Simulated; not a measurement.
# InGaSe₂: absorption of a single sheet

A sheet of InGaSe₂, a = 3.942 Å in the plane. Its cell was built from a single layer of GaSe, with the Ga of the upper face replaced by In. The response was computed with PBE, from independent transitions between the bands, on a mesh of 24 × 24 × 1 k-points, with Gaussian lines of 0.17 eV full width. The curve is for a free sheet in a vacuum, with light falling on it at a right angle.

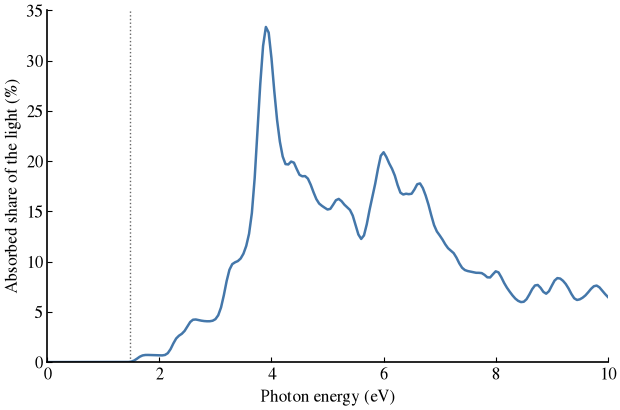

The dotted line marks the smallest vertical gap on the mesh, 1.48 eV. In the range drawn absorption is strongest at 3.9 eV, where the sheet takes up 33.4 % of the light. At 2 eV it absorbs 0.7 %.

The attraction between electron and hole, which binds excitons especially strongly in sheets, is left out. Local fields are left out too. PBE as a rule gives too small a gap, which the missing attraction, strong in sheets, offsets in part. Spin–orbit coupling, sizeable for In, isn't included. Whether the sheet is stable in this form isn't tested.

Cost of the run (SCF and optical response, PBE, InGaSe2, 4 atoms, k-mesh 13×13×1, cutoff 420 eV, dense mesh 24×24×1): 2.2 min of wall time on 4 threads of Intel Xeon Platinum 8559C (Emerald Rapids), shared host.
